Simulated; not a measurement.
# Thermal expansion of CdO

Monteponite (CdO, space group Fm3̄m, No. 225), with a = 4.634 Å. Computed with LDA phonons from the program in the quasi-harmonic approximation.

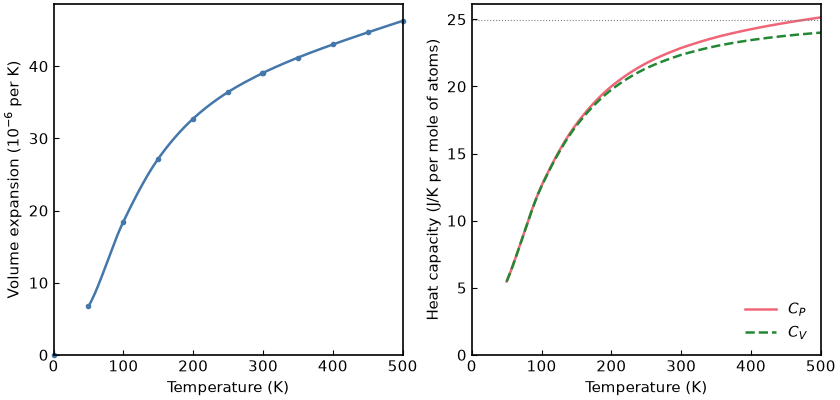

At 300 K the volume grows by 39.1 × 10⁻⁶ per kelvin, which is 13.0 × 10⁻⁶ for a length. At 500 K the heat capacity at constant pressure exceeds that at constant volume by 1.1 J/K per mole of atoms. These are quasi-harmonic values: phonons at several volumes, no other anharmonic effects.

The run (DFPT phonons and thermal expansion, LDA, CdO, 2 atoms, k-mesh 16×16×16, cutoff 487.2 eV, q-mesh 4×4×4) took 22 min on 8 threads of Arm Neoverse V2, shared host.
